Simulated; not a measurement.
## Single-point calculation of MgH

System: MgH (P6₃/mmc, 4 atoms in the cell).
Method: DFT PBE, scalar-relativistic, plane waves, PAW, no spin polarisation.

The structure derives from an entry of the Crystallography Open Database. It belongs to a series of runs on one base structure; here: 2 H put on empty site 1 of 1 host cells, relaxed. Figures and captions count atoms from 1; the log counts them from 0 in places.

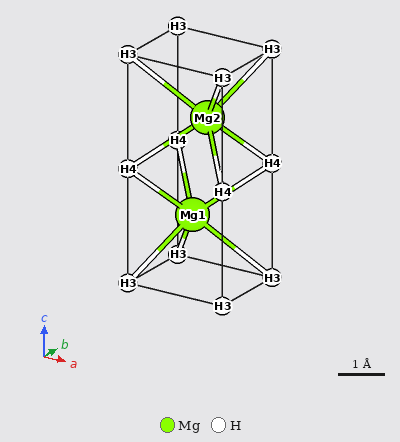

Fig. 1: The input geometry (ball-and-stick view of the cell of the calculation, seen slightly off an axis; atoms are numbered from 1 in the order of the input).

## Input
```yaml
crystal:
  lattice:
    - [3.2146377191, 0.0, 0.0]
    - [-1.6073188596, 2.7839579287, 0.0]
    - [0.0, 0.0, 5.1244855918]
  atoms:
    - { symbol: Mg, position: [0.3333333333, 0.6666666667, 0.25] }
    - { symbol: Mg, position: [0.6666666667, 0.3333333333, 0.75] }
    - { symbol: H, position: [0.0, 0.0, 0.0] }
    - { symbol: H, position: [0.0, 0.0, 0.5] }
basis:
  ecutwfc: 420
kpoints:
  mp_grid: { grid: [6, 6, 4] }
hamiltonian:
  xc: pbe
scf:
  occupations: { method: gaussian, width: 0.1 }
output:
  forces: true
  stress: true
  eigenvalues: true
```

Hardware: 2 threads of Arm Neoverse V1, 24 GiB of memory available, shared host.

Command:
```bash
dft run input.yaml --threads 2 --pin off --max-ram 5120MiB --backend cpu --events-out ev --progress --plain --runs-dir out
```

## The program's output
```
Engine: dft, aarch64-unknown-linux-gnu
Pseudopotentials: kind: paw
Pseudopotential: Mg, paw, valence charge 10, recommended cutoff 420 eV (normal), Mg.paw
Pseudopotential: H, paw, valence charge 1, recommended cutoff 420 eV (normal), H.paw
Functional definition: PBE
  parameter kappa = 0.804
  parameter beta = 0.06672455060314922
  exchange = pbe_x(kappa = kappa, mu = beta*pi^2/3)
  correlation = pbe_c(beta = beta)
Crystal: 4 atoms, lattice volume = 45.861 Å³
Basis set: ecut = 420 eV, 905 PW (Γ), exchange–correlation on 48×48×72 points (8 copies of the dense FFT grid, shifted against one another)
Bands: 15, of which v1, the nominal top of the filled ones, is band 11 counted from 1 (10 counted from 0)
Symmetry: 24 space group operations
Space group: P63/mmc (ITA 194), of the structure as read, at distance tolerance 3.6e-5 Å
k-points: 21 of 144
Non-local potential: Mg, projectors of the file, l = 0: 3, l = 1: 2, l = 2: 1
Non-local potential: H, projectors of the file, l = 0: 2, l = 1: 1
PAW form: soft (Blöchl's): semilocal exchange-correlation on the pseudo side does not see the compensation charge
PAW one-centre angular grid: Mg, 110 points (default); XC on 64 Gauss nodes
PAW one-centre angular grid: H, 110 points (default); XC on 64 Gauss nodes
Initial density: superposition of atomic densities (neutral atoms: chi_scale 0, normalization atom), corrected by the library's trained network
Initial wavefunctions: pseudopotential atomic-orbital guess
Functional: x = pbe(κ = 0.804, μ = 0.2195149727645171), c = pbe(β = 0.06672455060314922)
SCF iter   1: F=—  HF=-3878.833033 eV  |F-HF|=—  |Δ(HF+E_count)|=         —  Δρ=1.89e-3  dr2=1.30e-3  ethr=1.77e-3  ⟨swp⟩=5.0  Hψ=1528  notcnv=0
preconditioner: auto → none  [insulator: Δε(μ)=0.128 eV  Ē_g=8.314 eV  σ=0.100 eV  W_gap=0.60  n_scr=8 (ndim 8)  ℏωp=13.4 eV  f_vac=0.000  D(μ)=1.61/eV (n_scr^D=10)  ε∞_Penn≈3.6]
SCF iter   2: F=—  HF=-3878.833077 eV  |F-HF|=—  |Δ(HF+E_count)|=   4.43e-5  Δρ=1.01e-3  dr2=3.50e-4  ethr=5.90e-6  ⟨swp⟩=2.0  Hψ=631  notcnv=0
SCF iter   3: F=—  HF=-3878.833247 eV  |F-HF|=—  |Δ(HF+E_count)|=   1.70e-4  Δρ=2.89e-4  dr2=1.67e-5  ethr=1.59e-6  ⟨swp⟩=2.9  Hψ=590  notcnv=0
SCF iter   4: F=—  HF=-3878.833230 eV  |F-HF|=—  |Δ(HF+E_count)|=   1.71e-5  Δρ=9.06e-5  dr2=1.21e-6  ethr=7.57e-8  ⟨swp⟩=2.0  Hψ=527  notcnv=0
SCF iter   5: F=—  HF=-3878.833229 eV  |F-HF|=—  |Δ(HF+E_count)|=   1.53e-6  Δρ=2.13e-5  dr2=7.06e-8  ethr=5.49e-9  ⟨swp⟩=2.0  Hψ=544  notcnv=0
SCF iter   6: F=-3878.833229 eV  HF=-3878.833229 eV  |F-HF|=6.44e-9  |Δ(HF+E_count)|=   8.42e-8  Δρ=4.61e-6  dr2=3.51e-9  ethr=3.21e-10  ⟨swp⟩=4.5  Hψ=1052  notcnv=0
SCF 1 converged in 6 iterations: F = -3878.833229 eV  dr2 = 3.51e-9
  greatest PAW one-centre occupation: 1.000 electrons in one spin orbital (limit 2), on the Mg atom at site 1 (counted from 0), in its partial waves of l = 0
SCF converged after 6 iterations
Free energy (F): -3878.833229 eV
Harris-Foulkes:  -3878.833229 eV  (|F-HF|=6.44e-9)
Internal energy: -3878.825116 eV  (E = F + TS)
E sigma→0 (E₀):  -3878.829172 eV
Entropy (-TS):   -0.008112 eV (-2.028 meV/atom)
Fermi energy:    6.911567 eV
--- Per-component energies (eV) ---
  E_band       = -701.774477
  E_kinetic    = 177.904321
  E_local      = -3163.648966  (includes V_loc(G=0)·N_el)
  E_nonlocal   = 193.788859
  E_hartree    = 1123.053118
  E_xc         = -75.846033
  E_vxc        = -98.016468  (∫ρ·V_xc dr)
  E_paw        = -586.043368  (= ΣΔE_a)
  E_vpaw       = -57.909757  (= ΣTr[D̂ρ^β])
  E_aug_tail   = -0.002048  (compensation charges beyond the density's cutoff)
  E_ewald      = -1548.030999
  E_smearing   = -0.008112  (= −TS)
  E_closure    = -0.000000  (closes the sum)
  Σ components = -3878.833229   (vs F -3878.833229, Δ=0.00e0)
--- Forces (eV/Å), atoms counted from 1 ---
  atom   1  Mg     0.00000000     0.00000000     0.00000000
  atom   2  Mg    -0.00000000    -0.00000000     0.00000000
  atom   3  H      0.00000000     0.00000000     0.00000000
  atom   4  H      0.00000000     0.00000000     0.00000000
  max |Σ_I F_I| component: 5.55e-17 eV/Å
--- Stress (GPa, compression-positive) ---
       -0.597110      -0.000000       0.000000
        0.000000      -0.597110       0.000000
        0.000000       0.000000       1.826903
  P = ⅓ Tr σ = 0.2109 GPa (2.109 kbar)
--- Band table (eV; the first three rows and the last of 21) ---
  k-point 0: bands = ["-69.6285", "-69.6252", "-36.4058", "-36.3712", "-36.3712", "-36.3702", "-36.3657", "-36.3657", "-2.9713", "0.9546", "4.7151", "12.1263", "15.3139", "15.7732", "15.7732"]
  k-point 1: bands = ["-69.6280", "-69.6256", "-36.4006", "-36.3755", "-36.3704", "-36.3704", "-36.3665", "-36.3665", "-2.6353", "-0.1624", "6.4331", "11.9570", "14.8331", "15.1591", "16.0827"]
  k-point 2: bands = ["-69.6268", "-69.6268", "-36.3881", "-36.3881", "-36.3684", "-36.3684", "-36.3684", "-36.3684", "-1.6537", "-1.6537", "9.6132", "9.6132", "14.1005", "14.1005", "16.9258"]
  k-point 20: bands = ["-69.6249", "-69.6249", "-36.3946", "-36.3946", "-36.3848", "-36.3848", "-36.3743", "-36.3743", "1.8007", "1.8007", "6.0937", "6.0937", "7.2678", "7.2678", "14.0513"]
```

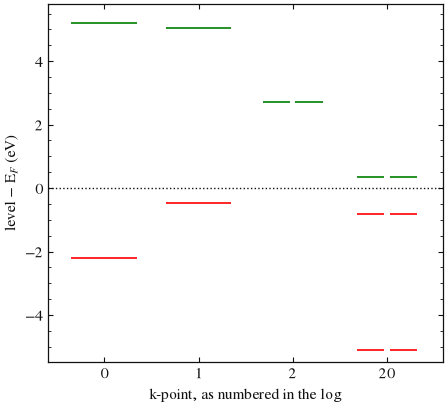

Fig. 2: Kohn–Sham levels near the Fermi level (dotted) at the few k-points that the log prints; levels within 0.02 eV of each other stand side by side. The system is metallic on the full mesh.

## Key numbers

| quantity | value |
| --- | --- |
| outcome | converged |
| space group (tolerance 0.01 Å) | P6₃/mmc (194) |
| electrons treated | 22 |
| free energy | −3878.8332 eV |
| Fermi energy | 6.912 eV |
| gap on the k-point mesh | none (metallic) |
| pressure | 0.21 GPa |
| largest force (length of the vector) | under 0.001 eV/Å |
| wall time | 0.55 s (CPU time 0.95 s) |
| peak memory | 0.27 GiB |
